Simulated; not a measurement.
**SiH4: geometry relaxation**

SiH4, computed with RKS PBE0-D4/def2-TZVP.

Figures and captions count atoms from 1; the log counts them from 0 in places.

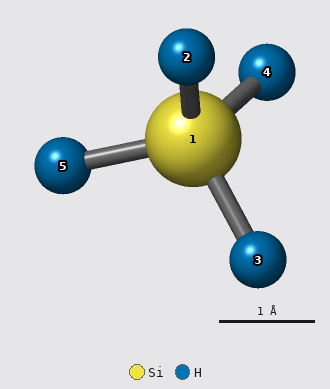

*The structure as given in the input (ball-and-stick view, seen at a tilt; atoms are numbered from 1 in the order of the input).*

Bond lengths as drawn: H–Si 1.48 to 1.49 Å.

### The input
```yaml
crystal:
  periodic: [false, false, false]
  atoms:
    - {symbol: Si, position_ang: [0.806275, 1.923823, 0.369296]}
    - {symbol: H, position_ang: [1.902593, 1.278829, 1.136634]}
    - {symbol: H, position_ang: [-0.495060, 1.586931, 1.000445]}
    - {symbol: H, position_ang: [0.821727, 1.414854, -1.025673]}
    - {symbol: H, position_ang: [0.996947, 3.395342, 0.368312]}
basis:
  gaussian: {orbitals: def2-TZVP}
hamiltonian: {xc: pbe0, dispersion: d4}
relax: {f_tol: 0.005, max_steps: 200}
```

Machine: 8 threads of Intel Xeon, 31 GiB of memory available, shared host.

Run as:
```bash
dft run in.yaml --threads 8 --pin off --events-out ev --progress --plain --max-ram 19148MiB
```

### Log
```
Functional definition: PBE0
  name "PBE0"
  cite "Adamo & Barone, J. Chem. Phys. 110, 6158 (1999) doi:10.1063/1.478522"
  cite "Perdew, Burke & Ernzerhof, Phys. Rev. Lett. 77, 3865 (1996) doi:10.1103/PhysRevLett.77.3865"
  parent pbe
  parameter a = 0.25
  parameter kappa = 0.804
  parameter beta = 0.06672455060314922
  exchange = (1 - a)*pbe_x(kappa = kappa, mu = beta*pi^2/3) + a*exact_x
  correlation = pbe_c(beta = beta)
444 factors; their error is unknown
mean field evaluation 1: about -7938.7877 eV, gradient 8.5e0 eV
mean field evaluation 2: about -7939.0063 eV, gradient 3.9e0 eV
mean field evaluation 4: about -7939.0510 eV, gradient 8.0e-2 eV
mean field evaluation 8: about -7939.0852 eV, gradient 4.4e-4 eV
mean field -7939.08522081 eV, -291.7560005596 hartree, gradient 1.8e-5 eV, S^2 0.000000; 0 other end points of the search recorded, 0 dependent functions left out
the calculation of the forces begins
reference -7939.08524711 eV, -291.7560015261 hartree; 9, 9 occupied and 52, 52 virtual orbitals, 444 factors
relax step   1: F+E_penalty+E_count = -7939.11980242 eV  Δ(F+E_penalty+E_count) = +0.000e0 eV  max|allowed force component| = 6.772e-2 eV/Å  Δτ_max = 0.0000 Å  (18 SCF iters, accepted)
these checks for a lower state are left out or cut short: starts, cluster_reference, orbital_swaps, neighbouring_geometries, increment
444 factors; their error is unknown
mean field evaluation 16: about -7939.0854 eV, gradient 2.3e-5 eV
mean field -7939.08538997 eV, -291.7560067762 hartree, gradient 2.3e-5 eV, S^2 0.000000; 0 other end points of the search recorded, 0 dependent functions left out
the calculation of the forces begins
reference -7939.08541627 eV, -291.7560077427 hartree; 9, 9 occupied and 52, 52 virtual orbitals, 444 factors
relax step   2: F+E_penalty+E_count = -7939.11997146 eV  Δ(F+E_penalty+E_count) = -1.690e-4 eV  max|allowed force component| = 8.500e-3 eV/Å  Δτ_max = 0.0045 Å  (17 SCF iters, accepted)
these checks for a lower state are left out or cut short: starts, cluster_reference, orbital_swaps, neighbouring_geometries, increment
444 factors; their error is unknown
mean field -7939.08539530 eV, -291.7560069721 hartree, gradient 3.5e-5 eV, S^2 0.000000; 0 other end points of the search recorded, 0 dependent functions left out
the calculation of the forces begins
reference -7939.08542160 eV, -291.7560079385 hartree; 9, 9 occupied and 52, 52 virtual orbitals, 444 factors
relax step   3: F+E_penalty+E_count = -7939.11997612 eV  Δ(F+E_penalty+E_count) = -4.657e-6 eV  max|allowed force component| = 7.302e-3 eV/Å  Δτ_max = 0.0012 Å  (15 SCF iters, accepted)
these checks for a lower state are left out or cut short: starts, cluster_reference, orbital_swaps, neighbouring_geometries, increment
444 factors; their error is unknown
mean field -7939.08540058 eV, -291.7560071658 hartree, gradient 2.0e-5 eV, S^2 0.000000; 0 other end points of the search recorded, 0 dependent functions left out
the calculation of the forces begins
reference -7939.08542687 eV, -291.7560081323 hartree; 9, 9 occupied and 52, 52 virtual orbitals, 444 factors
relax step   4: F+E_penalty+E_count = -7939.11998199 eV  Δ(F+E_penalty+E_count) = -5.876e-6 eV  max|allowed force component| = 5.830e-5 eV/Å  Δτ_max = 0.0004 Å  (14 SCF iters, accepted)
444 factors; their error is unknown
mean field evaluation 32: about -7939.0854 eV, gradient 1.2e-1 eV
```

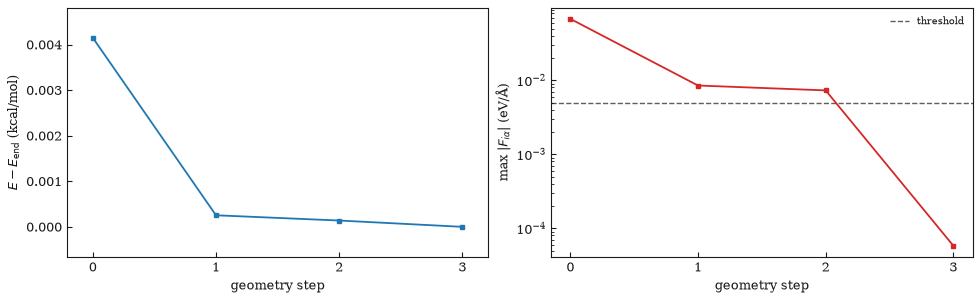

*Progress of the relaxation, step by step (the first geometry is step 0 here and step 1 in the log).*

No atom moves by more than 0.005 Å after the best rigid fit. Over 3 geometry steps the energy falls by next to nothing (0.0 kcal/mol). Largest force component: 0.068 eV/Å at the start, under 0.0001 eV/Å at the end.

```
mean field -7939.08540058 eV, -291.7560071658 hartree, gradient 2.0e-5 eV, S^2 0.000000; 1 other end points of the search recorded, 0 dependent functions left out
the calculation of the forces begins
reference -7939.08542687 eV, -291.7560081323 hartree; 9, 9 occupied and 52, 52 virtual orbitals, 444 factors
Total energy: -7939.12000829 eV, -291.7572789759 hartree
Atom 0 at     0.806496     1.919956     0.369803 Å, force     0.000003    -0.000014     0.000003 eV/Å
Atom 1 at     1.904572     1.280501     1.137764 Å, force     0.000031    -0.000018     0.000021 eV/Å
Atom 2 at    -0.496305     1.589497     1.000628 Å, force    -0.000041    -0.000010     0.000021 eV/Å
Atom 3 at     0.821597     1.417295    -1.027172 Å, force     0.000001    -0.000016    -0.000045 eV/Å
Atom 4 at     0.996122     3.392530     0.367992 Å, force     0.000007     0.000058    -0.000001 eV/Å
Dipole moment:    -0.000000     0.000000    -0.000000 e Å
```

### Trajectory as extended XYZ (Å, eV, eV/Å), 4 frames, from step=1 to step=4
```
5
Properties=species:S:1:pos:R:3:forces:R:3 step=1 energy=-7939.11980
Si    0.8063    1.9238    0.3693    0.0056  -0.0677   0.0102
H     1.9026    1.2788    1.1366   -0.0018   0.0192  -0.0029
H    -0.4951    1.5869    1.0004   -0.0011   0.0184  -0.0023
H     0.8217    1.4149   -1.0257   -0.0010   0.0183  -0.0028
H     0.9969    3.3953    0.3683   -0.0017   0.0118  -0.0022
5
Properties=species:S:1:pos:R:3:forces:R:3 step=2 energy=-7939.11997
Si    0.8065    1.9194    0.3699    0.0006  -0.0022   0.0007
H     1.9053    1.2808    1.1382   -0.0060  -0.0004  -0.0039
H    -0.4968    1.5901    1.0007    0.0035  -0.0031  -0.0010
H     0.8215    1.4179   -1.0277    0.0002  -0.0028   0.0038
H     0.9959    3.3915    0.3679    0.0018   0.0085   0.0004
5
Properties=species:S:1:pos:R:3:forces:R:3 step=3 energy=-7939.11998
Si    0.8065    1.9199    0.3698    0.0000   0.0002   0.0000
H     1.9043    1.2807    1.1376    0.0054  -0.0032   0.0038
H    -0.4960    1.5896    1.0005   -0.0065  -0.0017   0.0031
H     0.8216    1.4174   -1.0268    0.0001  -0.0025  -0.0069
H     0.9961    3.3921    0.3680    0.0010   0.0073   0.0000
5
Properties=species:S:1:pos:R:3:forces:R:3 step=4 energy=-7939.11998
Si    0.8065    1.9200    0.3698    0.0000   0.0000   0.0000
H     1.9046    1.2805    1.1378    0.0000   0.0000   0.0000
H    -0.4963    1.5895    1.0006    0.0000   0.0000   0.0000
H     0.8216    1.4173   -1.0272    0.0000   0.0000   0.0000
H     0.9961    3.3925    0.3680    0.0000   0.0001   0.0000
```

### Summary

| quantity | value |
| --- | --- |
| outcome | converged |
| total energy | −7939.1200 eV |
| mean-field energy | −7939.0854 eV |
| dispersion energy | −0.0346 eV |
| SCF solution under orbital rotations | stable |
| largest force (length of the vector) at the end | under 0.001 eV/Å |
| dipole moment | 0.00 D |
| peak memory | 0.57 GiB |

Time and hardware: the PBE0-D4/def2-TZVP relaxation behind this (5 atoms in its input) needed 0.45 s of wall time on 8 threads of Intel Xeon 6975P-C. The machine was shared, and the program was a development build.
